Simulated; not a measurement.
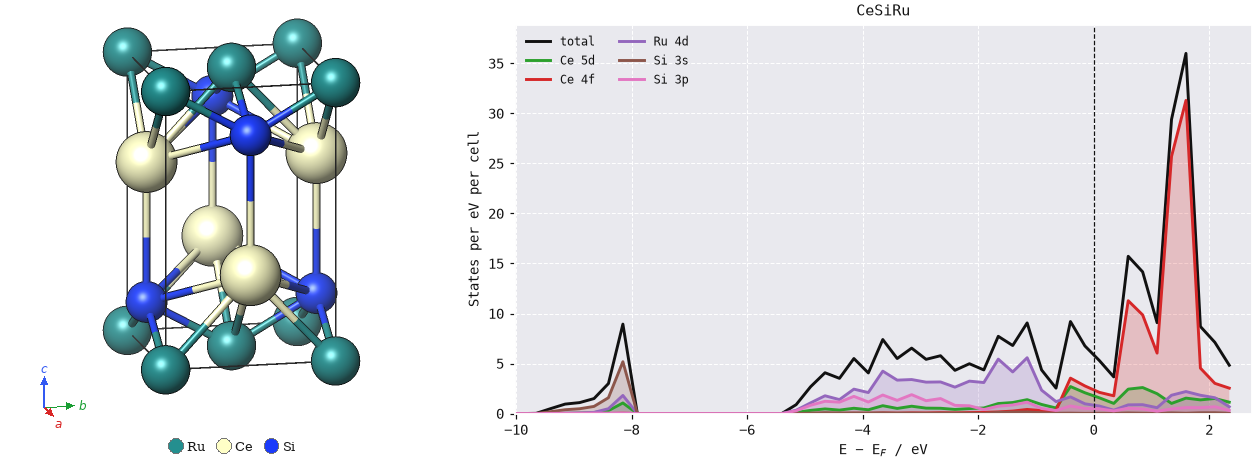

Density of states, beside the structure. Energies are counted from the Fermi level. The partial curves are projected on Löwdin-orthogonalised atomic shells.

System: CeSiRu, space group P4/nmm, 6 atoms in the cell.

```
Ru Ce Si
1.0
     4.23290    0.00000    0.00000
     0.00000    4.23290    0.00000
     0.00000    0.00000    6.95297
Ru Ce Si
2 2 2
Direct
  0.75000 0.25000 0.00000
  0.25000 0.75000 0.00000
  0.25000 0.25000 0.67600
  0.75000 0.75000 0.32400
  0.25000 0.25000 0.17300
  0.75000 0.75000 0.82700
```

Method: DFT with r2SCAN, PAW plane waves, spin-polarised, 6×6×4 k mesh, Gaussian smearing of 0.14 eV.

> What is the density of states at the Fermi level?

It is a metal. The density of states at the Fermi level is about 6 per eV and cell (mean within 0.25 eV), or 1 per atom.

> Where is the centre of the Ce 4f band?

Over the range shown, the centre of the Ce 4f weight lies 1.1 eV above the Fermi level, and about 10 % of the shell is filled.

This magnetic state lies 12 meV an atom above the lowest one found.

Run time: the run behind this (6 atoms in its input) needed 8.1 min of wall time on one thread (processor not recorded). The program was a development build.
